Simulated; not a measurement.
## AgI (Iodargyrite, P6_3mc): from the cell to its phonons

Wanted: phonon frequencies of AgI (Iodargyrite, P6_3mc) and what follows from them.

Calculated with an electronic-structure code; DFT PBE, scalar-relativistic, plane waves, PAW.

The database entry behind the starting cell is an old determination (1935), so it need not match the best structure at ambient conditions.

## Step 1: The structure

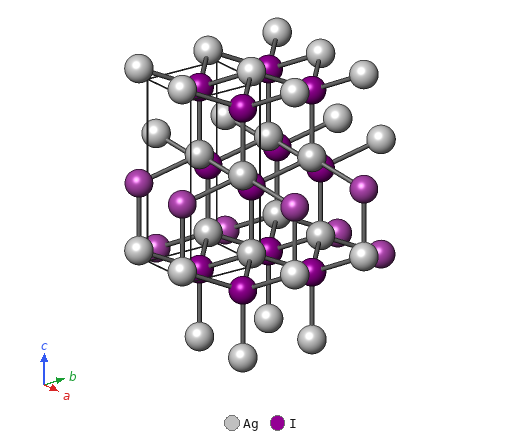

The cell as given, slightly off an axis (silver light grey, iodine purple). 2×2×1 cells are drawn. Some periodic images of atoms are drawn too.

## Step 2: Bringing the structure to rest

Harmonic phonons are second derivatives at a point where the forces vanish, and they are wanted at zero stress, so atoms and cell are relaxed first.

Contents of input.yaml:

```yaml
crystal:
  lattice:
    - [4.59, 0.0, 0.0]
    - [-2.295, 3.9750566034, 0.0]
    - [0.0, 0.0, 7.52]
  atoms:
    - { symbol: Ag, position: [0.6666666667, 0.3333333333, 0.63] }
    - { symbol: Ag, position: [0.3333333333, 0.6666666667, 0.13] }
    - { symbol: I, position: [0.6666666667, 0.3333333333, 0.0] }
    - { symbol: I, position: [0.3333333333, 0.6666666667, 0.5] }
kpoints:
  mp_grid: { grid: [6, 6, 4] }
hamiltonian:
  xc: pbe
scf:
  occupations: { method: gaussian, width: 0.02 }
output:
  forces: true
  stress: true
  eigenvalues: true
relax:
  adjacent_minimum: "off"
  f_tol: 0.005
  max_steps: 80
  cell: { stress_tol: 0.05 }
```

Started as:

```sh
$ dft run input.yaml --threads 8 --pin off --max-ram 14336MiB --backend cpu --events-out ev --progress --plain --runs-dir out
```

Numbers of over 12 decimals in the logs are rounded to 6 here.

Output:

```text
Engine: dft, x86_64-unknown-linux-gnu
Pseudopotentials: kind: paw
Pseudopotential: Ag, paw, valence charge 19, recommended cutoff 420 eV (normal), Ag.paw
Pseudopotential: I, paw, valence charge 17, recommended cutoff 420 eV (normal), I.paw
Functional definition: PBE
  parameter kappa = 0.804
  parameter beta = 0.066725
  exchange = pbe_x(kappa = kappa, mu = beta*pi^2/3)
  correlation = pbe_c(beta = beta)
Crystal: 4 atoms, lattice volume = 137.206 Å³
Basis set: ecut = 420 eV, 2731 PW (Γ), exchange–correlation on 64×64×108 points (8 copies of the dense FFT grid, shifted against one another)
Bands: 44, of which v1, the nominal top of the filled ones, is band 36 counted from 1 (35 counted from 0)
Symmetry: 12 space group operations
Space group: P63mc (ITA 186), of the structure as read, at distance tolerance 5.2e-5 Å
k-points: 21 of 144 (time reversal used)
Non-local potential: Ag, projectors of the file, l = 0: 3, l = 1: 2, l = 2: 2, l = 3: 1
Non-local potential: I, projectors of the file, l = 0: 2, l = 1: 2, l = 2: 2, l = 3: 2
PAW form: soft (Blöchl's): semilocal exchange-correlation on the pseudo side does not see the compensation charge
PAW one-centre angular grid: Ag, 590 points (default); XC on 64 Gauss nodes
PAW one-centre angular grid: I, 590 points (default); XC on 64 Gauss nodes
Initial density: superposition of atomic densities (neutral atoms: chi_scale 0, normalization atom), corrected by the library's trained network
Initial wavefunctions: pseudopotential atomic-orbital guess
Functional: x = pbe(κ = 0.804, μ = 0.219515), c = pbe(β = 0.066725)
SCF iter   1: F=—  HF=-30207.962025 eV  |F-HF|=—  |Δ(HF+E_count)|=         —  Δρ=9.41e-4  dr2=2.08e-3  ethr=1.77e-3  ⟨swp⟩=8.2  Hψ=4092  notcnv=0  defer=2
preconditioner: auto → Resta (q_TF=auto, 2.450 Å⁻¹)  ε∞=4.9  [insulator: Δε(μ)=1.371 eV  Ē_g=9.640 eV  σ=0.020 eV  W_gap=1.00  n_scr=34 (ndim 8)  ℏωp=19.0 eV  f_vac=0.219  D(μ)=0.00/eV (n_scr^D=0)  ε∞_Penn≈4.9]
SCF iter   2: F=—  HF=-30207.962823 eV  |F-HF|=—  |Δ(HF+E_count)|=   7.98e-4  Δρ=6.24e-4  dr2=8.52e-4  ethr=2.88e-6  ⟨swp⟩=3.0  Hψ=1706  notcnv=0  defer=62
SCF iter   3: F=—  HF=-30207.962856 eV  |F-HF|=—  |Δ(HF+E_count)|=   3.24e-5  Δρ=3.30e-4  dr2=1.57e-4  ethr=1.18e-6  ⟨swp⟩=2.0  Hψ=1303  notcnv=0  defer=62
SCF iter   4: F=—  HF=-30207.962878 eV  |F-HF|=—  |Δ(HF+E_count)|=   2.20e-5  Δρ=1.09e-4  dr2=1.64e-5  ethr=2.18e-7  ⟨swp⟩=2.0  Hψ=1231  notcnv=0  defer=62
SCF iter   5: F=—  HF=-30207.962911 eV  |F-HF|=—  |Δ(HF+E_count)|=   3.34e-5  Δρ=4.24e-5  dr2=3.78e-6  ethr=2.28e-8  ⟨swp⟩=2.0  Hψ=1187  notcnv=0  defer=62
SCF iter   6: F=—  HF=-30207.962918 eV  |F-HF|=—  |Δ(HF+E_count)|=   7.13e-6  Δρ=1.19e-5  dr2=2.45e-7  ethr=5.25e-9  ⟨swp⟩=2.0  Hψ=1239  notcnv=0  defer=62
SCF iter   7: F=-30207.962919 eV  HF=-30207.962919 eV  |F-HF|=3.07e-8  |Δ(HF+E_count)|=   3.53e-7  Δρ=6.38e-6  dr2=6.57e-8  ethr=1.39e-10  ⟨swp⟩=10.8  Hψ=4174  notcnv=0
SCF 1 converged in 7 iterations: F = -30207.962919 eV  dr2 = 6.57e-8
  greatest PAW one-centre occupation: 1.000 electrons in one spin orbital (limit 2), on the Ag atom at site 1 (counted from 0), in its partial waves of l = 0
relax step   1: F+E_penalty+E_count = -30207.96291881 eV  Δ(F+E_penalty+E_count) = +0.000e0 eV  max|allowed force component| = 8.161e-2 eV/Å  Δτ_max = 0.0000 Å  P = +1.828 GPa  Ω = 137.206 Å³  (7 SCF iters, dr2 threshold 1.00e-7 eV, accepted)
Crystal: 4 atoms, lattice volume = 147.253 Å³
Basis set: ecut = 420 eV, 2875 PW (Γ), exchange–correlation on 64×64×108 points (8 copies of the dense FFT grid, shifted against one another)
Initial density: handed on by an earlier stage of this run
Initial wavefunctions: those handed on with the density
iter 1 solved again at ethr=1.25e-5 eV; its pass at ethr=3.10e-3 eV (dr2=8.99e-3 eV) is discarded
SCF iter   1: F=—  HF=-30208.009923 eV  |F-HF|=—  |Δ(HF+E_count)|=         —  Δρ=1.99e-3  dr2=9.65e-3  ethr=1.25e-5  ⟨swp⟩=3.3  Hψ=4981  notcnv=0
preconditioner: auto → Resta (q_TF=auto, 2.422 Å⁻¹)  ε∞=4.9  [insulator: Δε(μ)=1.394 eV  Ē_g=9.346 eV  σ=0.020 eV  W_gap=1.00  n_scr=34 (ndim 8)  ℏωp=18.4 eV  f_vac=0.242  D(μ)=0.00/eV (n_scr^D=0)  ε∞_Penn≈4.9]
SCF iter   2: F=—  HF=-30208.007602 eV  |F-HF|=—  |Δ(HF+E_count)|=   2.32e-3  Δρ=1.04e-3  dr2=2.59e-3  ethr=1.25e-5  ⟨swp⟩=2.0  Hψ=1096  notcnv=0
SCF iter   3: F=—  HF=-30208.007191 eV  |F-HF|=—  |Δ(HF+E_count)|=   4.10e-4  Δρ=2.17e-4  dr2=8.51e-5  ethr=3.59e-6  ⟨swp⟩=2.0  Hψ=1468  notcnv=0
SCF iter   4: F=—  HF=-30208.007246 eV  |F-HF|=—  |Δ(HF+E_count)|=   5.44e-5  Δρ=8.81e-5  dr2=2.22e-5  ethr=1.18e-7  ⟨swp⟩=2.0  Hψ=1413  notcnv=0
SCF iter   5: F=—  HF=-30208.007265 eV  |F-HF|=—  |Δ(HF+E_count)|=   1.88e-5  Δρ=4.84e-5  dr2=3.35e-6  ethr=3.08e-8  ⟨swp⟩=2.0  Hψ=1298  notcnv=0
SCF iter   6: F=—  HF=-30208.007268 eV  |F-HF|=—  |Δ(HF+E_count)|=   3.17e-6  Δρ=2.09e-5  dr2=7.39e-7  ethr=4.65e-9  ⟨swp⟩=2.0  Hψ=1638  notcnv=0
SCF iter   7: F=-30208.007269 eV  HF=-30208.007268 eV  |F-HF|=1.65e-7  |Δ(HF+E_count)|=   6.77e-7  Δρ=4.66e-6  dr2=5.60e-8  ethr=5.56e-10  ⟨swp⟩=7.1  Hψ=3789  notcnv=0
SCF 2 converged in 7 iterations: F = -30208.007269 eV  dr2 = 5.60e-8
relax step   2: F+E_penalty+E_count = -30208.00726865 eV  Δ(F+E_penalty+E_count) = -4.435e-2 eV  max|allowed force component| = 1.897e-2 eV/Å  Δτ_max = 0.0080 Å  P = -0.262 GPa  Ω = 147.253 Å³  energy of the carried Pulay correction = -1.904e-3 eV  (7 SCF iters, dr2 threshold 4.00e-7 eV, accepted)
Crystal: 4 atoms, lattice volume = 145.937 Å³
Basis set: ecut = 420 eV, 2839 PW (Γ), exchange–correlation on 64×64×108 points (8 copies of the dense FFT grid, shifted against one another)
iter 1 solved again at ethr=5.55e-7 eV; its pass at ethr=3.10e-3 eV (dr2=4.00e-4 eV) is discarded
SCF iter   1: F=—  HF=-30208.009006 eV  |F-HF|=—  |Δ(HF+E_count)|=         —  Δρ=3.15e-4  dr2=2.12e-4  ethr=5.55e-7  ⟨swp⟩=3.0  Hψ=4498  notcnv=0
preconditioner: auto → Resta (q_TF=auto, 2.425 Å⁻¹)  ε∞=4.9  [insulator: Δε(μ)=1.362 eV  Ē_g=9.381 eV  σ=0.020 eV  W_gap=1.00  n_scr=34 (ndim 8)  ℏωp=18.4 eV  f_vac=0.237  D(μ)=0.00/eV (n_scr^D=0)  ε∞_Penn≈4.9]
SCF iter   2: F=—  HF=-30208.008948 eV  |F-HF|=—  |Δ(HF+E_count)|=   5.80e-5  Δρ=1.52e-4  dr2=4.76e-5  ethr=2.95e-7  ⟨swp⟩=2.6  Hψ=1498  notcnv=0
SCF iter   3: F=—  HF=-30208.008943 eV  |F-HF|=—  |Δ(HF+E_count)|=   4.44e-6  Δρ=3.02e-5  dr2=1.90e-6  ethr=6.61e-8  ⟨swp⟩=2.0  Hψ=1271  notcnv=0
SCF iter   4: F=—  HF=-30208.008944 eV  |F-HF|=—  |Δ(HF+E_count)|=   7.59e-7  Δρ=9.06e-6  dr2=2.46e-7  ethr=2.50e-10  ⟨swp⟩=7.1  Hψ=3979  notcnv=0
SCF iter   5: F=-30208.008944 eV  HF=-30208.008944 eV  |F-HF|=4.65e-8  |Δ(HF+E_count)|=   1.94e-7  Δρ=3.20e-6  dr2=3.27e-8  ethr=2.50e-10  ⟨swp⟩=5.1  Hψ=3262  notcnv=0
SCF 3 converged in 5 iterations: F = -30208.008944 eV  dr2 = 3.27e-8
relax step   3: F+E_penalty+E_count = -30208.00894439 eV  Δ(F+E_penalty+E_count) = -1.676e-3 eV  max|allowed force component| = 1.194e-2 eV/Å  Δτ_max = 0.0033 Å  P = -0.038 GPa  Ω = 145.937 Å³  energy of the carried Pulay correction = -1.667e-3 eV  (5 SCF iters, dr2 threshold 1.80e-7 eV, accepted)
[...]
relax step   4: F+E_penalty+E_count = -30208.00916480 eV  Δ(F+E_penalty+E_count) = -2.204e-4 eV  max|allowed force component| = 1.489e-3 eV/Å  Δτ_max = 0.0064 Å  P = -0.002 GPa  Ω = 145.744 Å³  energy of the carried Pulay correction = -1.632e-3 eV  (6 SCF iters, dr2 threshold 8.92e-9 eV, accepted)
Initial wavefunctions: pseudopotential atomic-orbital guess (no wavefunctions were taken with the density)
iter 1 solved again at ethr=6.93e-7 eV; its pass at ethr=3.10e-3 eV (dr2=4.99e-4 eV) is discarded
SCF iter   1: F=—  HF=-30207.986020 eV  |F-HF|=—  |Δ(HF+E_count)|=         —  Δρ=6.31e-4  dr2=1.87e-5  ethr=6.93e-7  ⟨swp⟩=3.3  Hψ=6252  notcnv=0
preconditioner: auto → Resta (q_TF=auto, 2.426 Å⁻¹)  ε∞=4.9  [insulator: Δε(μ)=1.368 eV  Ē_g=9.388 eV  σ=0.020 eV  W_gap=1.00  n_scr=34 (ndim 8)  ℏωp=18.5 eV  f_vac=0.236  D(μ)=0.00/eV (n_scr^D=0)  ε∞_Penn≈4.9]
SCF iter   2: F=—  HF=-30208.003324 eV  |F-HF|=—  |Δ(HF+E_count)|=   1.73e-2  Δρ=3.19e-4  dr2=3.70e-6  ethr=2.60e-8  ⟨swp⟩=2.5  Hψ=1494  notcnv=0
SCF iter   3: F=—  HF=-30208.010427 eV  |F-HF|=—  |Δ(HF+E_count)|=   7.10e-3  Δρ=4.64e-5  dr2=3.88e-7  ethr=5.14e-9  ⟨swp⟩=2.0  Hψ=1781  notcnv=0
SCF iter   4: F=—  HF=-30208.010562 eV  |F-HF|=—  |Δ(HF+E_count)|=   1.35e-4  Δρ=1.49e-5  dr2=1.10e-7  ethr=5.38e-10  ⟨swp⟩=2.0  Hψ=1638  notcnv=0
SCF iter   5: F=—  HF=-30208.010576 eV  |F-HF|=—  |Δ(HF+E_count)|=   1.34e-5  Δρ=2.20e-6  dr2=1.23e-8  ethr=1.53e-10  ⟨swp⟩=2.0  Hψ=1268  notcnv=0
SCF iter   6: F=—  HF=-30208.010576 eV  |F-HF|=—  |Δ(HF+E_count)|=   1.14e-7  Δρ=5.98e-7  dr2=9.99e-10  ethr=1.71e-11  ⟨swp⟩=2.0  Hψ=1302  notcnv=0
SCF iter   7: F=—  HF=-30208.010576 eV  |F-HF|=—  |Δ(HF+E_count)|=   2.06e-9  Δρ=1.91e-7  dr2=6.41e-11  ethr=1.39e-12  ⟨swp⟩=2.0  Hψ=1512  notcnv=0
SCF iter   8: F=-30208.010576 eV  HF=-30208.010576 eV  |F-HF|=2.18e-11  |Δ(HF+E_count)|=  1.82e-10  Δρ=5.83e-8  dr2=5.96e-12  ethr=1.00e-12  ⟨swp⟩=5.9  Hψ=3339  notcnv=0
SCF 5 converged in 8 iterations: F = -30208.010576 eV  dr2 = 5.96e-12
  greatest PAW one-centre occupation: 1.000 electrons in one spin orbital (limit 2), on the Ag atom at site 0 (counted from 0), in its partial waves of l = 0
relax step   5: F+E_penalty+E_count = -30208.01057598 eV  Δ(F+E_penalty+E_count) = -1.411e-3 eV  max|allowed force component| = 1.486e-3 eV/Å  Δτ_max = 0.0000 Å  P = -0.012 GPa  Ω = 145.744 Å³  stress off target by 1.38e-2 GPa  SCF on the basis re-selected at this cell (its energy is not comparable with the rows above)  (8 SCF iters)
basis re-selected at this cell: Δ(F+E_penalty+E_count) = -1.411e-3 eV, ΔP = -0.010 GPa vs the last step (what re-selecting the basis moved, of the pressure what is left beyond the Pulay correction that the steps carried, after the strain that the cell walked since its last selection, with what the two solves' SCF thresholds leave and, on support functions, any second-order correction that the steps lacked; it is no m [...]
SCF converged after 8 iterations
Free energy (F): -30208.010576 eV
Harris-Foulkes:  -30208.010576 eV  (|F-HF|=2.18e-11)
Internal energy: -30208.010576 eV  (E = F + TS)
E sigma→0 (E₀):  -30208.010576 eV
Fermi energy:    6.600079 eV
--- Per-component energies (eV) ---
  E_band       = -1606.369926
  E_kinetic    = 1432.447604
  E_local      = -11311.595824  (includes V_loc(G=0)·N_el)
  E_nonlocal   = -15.871754
  E_hartree    = 5337.828115
  E_xc         = -622.152588
  E_vxc        = -721.870937  (∫ρ·V_xc dr)
  E_paw        = -17442.322157  (= ΣΔE_a)
  E_vpaw       = -1665.135658  (= ΣTr[D̂ρ^β])
  E_aug_tail   = 0.000535  (compensation charges beyond the density's cutoff)
  E_ewald      = -7586.344507
  E_smearing   = -0.000000  (= −TS)
  E_closure    = -0.000000  (closes the sum)
  Σ components = -30208.010576   (vs F -30208.010576, Δ=0.00e0)
--- Forces (eV/Å), atoms counted from 1 ---
  atom   1  Ag    -0.00000000    -0.00000000    -0.00148601
  atom   2  Ag     0.00000000     0.00000000    -0.00148601
  atom   3  I      0.00000000    -0.00000000     0.00148587
  atom   4  I      0.00000000     0.00000000     0.00148587
  max |Σ_I F_I| component: 2.77e-7 eV/Å
--- Stress (GPa, compression-positive) ---
       -0.013836      -0.000000      -0.000000
        0.000000      -0.013836      -0.000000
       -0.000000      -0.000000      -0.007888
  P = ⅓ Tr σ = -0.0119 GPa (-0.119 kbar)
--- Band table (eV; the first three rows and the last of 21) ---
  k-point 0: bands = [... 32 lower, 5.2822, 5.8594, 5.9167, 5.9167, 7.2833, 8.5906, 11.7798, 11.7798, ... 4 higher]
  k-point 1: bands = [... 32 lower, 5.3713, 5.3713, 5.8194, 5.8194, 7.9027, 8.6295, 11.5679, 11.8442, ... 4 higher]
  k-point 2: bands = [... 32 lower, 5.5913, 5.5913, 5.5913, 5.5913, 8.5520, 8.5520, 11.5695, 11.5695, ... 4 higher]
  k-point 20: bands = [... 32 lower, 4.1948, 4.1948, 4.9071, 4.9071, 9.8281, 9.8281, 11.6899, 11.6899, ... 4 higher]
--- Relaxed structure (4 steps of the walk, 4 accepted, 1 SCFs on fresh bases) ---
  F+E_penalty+E_count = -30208.01057598 eV   max|allowed force component| = 1.486e-3 eV/Å   (the final SCF, on the basis selected at the relaxed cell)
  cell:  # Å, volume = 145.7441 Å³
    - [4.685864, -3.547672580819556e-18, 0]
    - [-2.342932, 4.058077, 0]
    - [0, 0, 7.664453]
  atoms:
    - { symbol: Ag, position: [0.666667, 0.333333, 0.627657] }
    - { symbol: Ag, position: [0.333333, 0.666667, 0.127657] }
    - { symbol: I, position: [0.666667, 0.333333, 0.00234268] }
    - { symbol: I, position: [0.333333, 0.666667, 0.502343] }
```

It took 14 s on 8 threads of Intel Xeon at 2.70GHz, shared host; peak memory 0.68 GiB; 86 s of CPU time.

The steps of the relaxation:

```
step  energy less that of the first step (eV)  largest force component (eV/Å)  pressure (GPa)  volume (Å³)
   1                                   0.0000                          0.0816            1.83       137.21
   2                                  -0.0444                          0.0190           -0.26       147.25
   3                                  -0.0460                          0.0119           -0.04       145.94
   4                                  -0.0462                          0.0015            0.00       145.74
  5*                                  -0.0477                          0.0015           -0.01       145.74
```

Relaxation steps marked * repeat the geometry before them on a plane-wave basis chosen anew for their cell, so energy and pressure can jump there.

Forces are held to the 12 operations that the run works with; a distortion that breaks them can't arise in this run.

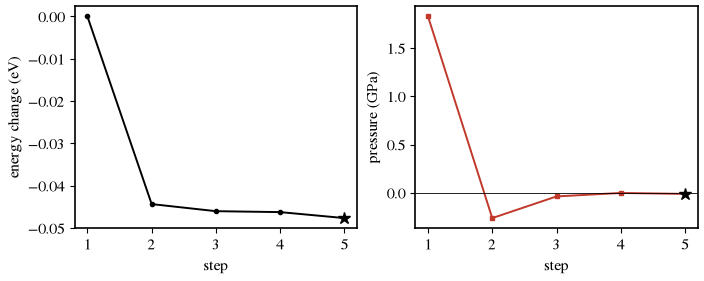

Energy and pressure along the relaxation. Stars mark steps on a basis chosen anew.

```
conventional cell, symmetrised  before  after  change
                         a (Å)   4.590  4.686  +2.1 %
                         b (Å)   4.590  4.686  +2.1 %
                         c (Å)   7.520  7.664  +1.9 %
              volume (Å³/atom)   34.30  36.44  +6.2 %
```

The atoms that moved most (Å, as changes of fractional coordinates times the final cell):

```
atom     dx     dy      dz  length
 Ag1  0.000  0.000  -0.018   0.018
  I3  0.000  0.000   0.018   0.018
  I4  0.000  0.000   0.018   0.018
 Ag2  0.000  0.000  -0.018   0.018
```

The relaxed structure:

```xyz
4
Lattice="4.6859 0.0000 0.0000 -2.3429 4.0581 0.0000 0.0000 0.0000 7.6645" Properties=species:S:1:pos:R:3 pbc="T T T"
Ag    2.3429    1.3527    4.8106
Ag    0.0000    2.7054    0.9784
I     2.3429    1.3527    0.0180
I     0.0000    2.7054    3.8502
```

This step gave:

```
pressure           : -0.01185 GPa
gap on the k-mesh  : 1.367 eV
volume per atom    : 36.44 Å³
direct gap on mesh : 1.367 eV
```

In this step the volume went from 34.30 to 36.44 Å³/atom.

## Step 3: Relaxing to small forces for the phonons

Phonons need a cell at rest on their own settings, so the relaxation is repeated with tight tolerances on forces and stress, using the mesh and the filling of the phonon run that follows.

Contents of input.yaml:

```yaml
crystal:
  lattice:
    - [4.6858637815, 0.0, 0.0]
    - [-2.3429318907, 4.0580770734, 0.0]
    - [0.0, 0.0, 7.6644529074]
  atoms:
    - { symbol: Ag, position: [0.6666666667, 0.3333333333, 0.627657323] }
    - { symbol: Ag, position: [0.3333333333, 0.6666666667, 0.127657323] }
    - { symbol: I, position: [0.6666666667, 0.3333333333, 0.002342677] }
    - { symbol: I, position: [0.3333333333, 0.6666666667, 0.502342677] }
kpoints:
  mp_grid: { grid: [6, 6, 4] }
hamiltonian:
  xc: pbe
scf:
  occupations: { method: fixed }
output:
  forces: true
  stress: true
  eigenvalues: true
relax:
  adjacent_minimum: "off"
  f_tol: 0.001
  max_steps: 60
  cell: { stress_tol: 0.01 }
```

Output:

```text
[...]
Crystal: 4 atoms, lattice volume = 145.744 Å³
Basis set: ecut = 420 eV, 2839 PW (Γ), exchange–correlation on 64×64×108 points (8 copies of the dense FFT grid, shifted against one another)
Bands: 44, of which v1, the nominal top of the filled ones, is band 36 counted from 1 (35 counted from 0)
Symmetry: 12 space group operations
[...]
--- Relaxed structure (2 steps of the walk, 2 accepted, 1 SCFs on fresh bases) ---
[...]
cell:  # Å, volume = 145.6746 Å³
    - [4.685157, -2.8863082833523252e-11, 0]
    - [-2.342578, 4.057465, 0]
    - [0, 0, 7.663106]
  atoms:
    - { symbol: Ag, position: [0.666667, 0.333333, 0.627623] }
    - { symbol: Ag, position: [0.333333, 0.666667, 0.127623] }
    - { symbol: I, position: [0.666667, 0.333333, 0.00237741] }
    - { symbol: I, position: [0.333333, 0.666667, 0.502377] }
[key lines of the parts left out:]
SCF converged after 6 iterations
Free energy (F): -30208.010586 eV
Fermi energy:    5.923429 eV
P = ⅓ Tr σ = 0.0005 GPa (0.005 kbar)
```

It took 9.1 s on 8 threads; peak memory 0.69 GiB.

Little changed from the start: no atom moved by 0.005 Å and no cell edge by 0.1 %.

Numbers from this step:

```yaml
pressure: 5.44e-4 GPa
volume_per_atom: 36.42 Å³
```

The largest force component left is 0.63 meV/Å and the pressure is 0.001 GPa, within the tolerances set. The cell now holds 36.42 Å³/atom.

(Part 1 of 2 ends here.)

[Logs are printed without paths, hosts, clocks, repeated set-up lines and the standing remarks that a program may print on its own settings, such as how far it seeks lower states.]

[Hosts, paths, dates, database ids (printed as entryN), source tags and the programs' standing remarks are cut or masked in the printed files.]
